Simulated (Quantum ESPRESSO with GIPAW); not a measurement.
# The crystal structure of TiO₂

Anatase (TiO₂) in the tetragonal space group I4₁/amd, with a = 3.745 Å and c = 9.464 Å. Cell and atoms were relaxed with LDA in Quantum ESPRESSO with GIPAW.

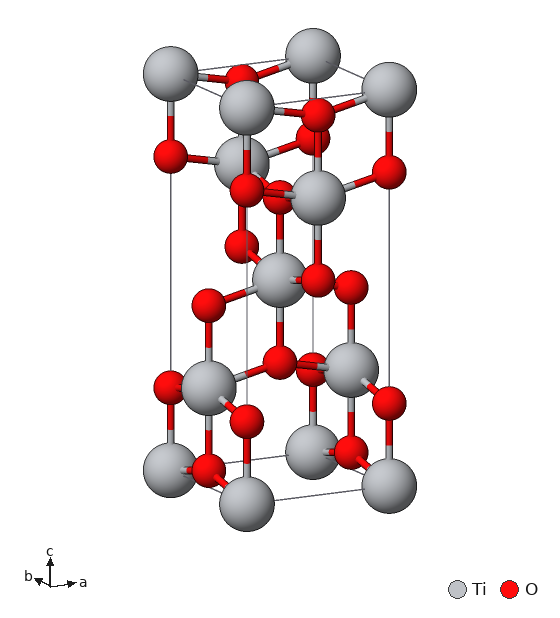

The picture shows more atoms than one cell owns: a corner is shared by eight cells, an edge by four and a face by two. That gives:

| element | place | drawn | share of each | atoms |
| --- | --- | --- | --- | --- |
| Ti | at a corner | 8 | 1/8 | 1 |
| Ti | on a face | 4 | 1/2 | 2 |
| Ti | inside | 1 | 1 | 1 |
| O | on an edge | 8 | 1/4 | 2 |
| O | on a face | 8 | 1/2 | 4 |
| O | inside | 2 | 1 | 2 |

So the cell holds 4 Ti and 8 O, which is four formula units of TiO₂.

Its volume is 132.74 Å³ and the atoms in it weigh 319.46 u, so the density is 319.46 × 1.6605 / 132.74 = 4.00 g/cm³.

Run time: 5.2 min on 4 MPI ranks of AMD EPYC 7R43 (Zen 3), shared host (Quantum ESPRESSO's pw.x, cell relaxation, LDA, TiO2, 6 atoms, k-mesh 6×6×6, cutoff 60 Ry).

[This study's Quantum ESPRESSO runs used a patched development version (8.0dev).]
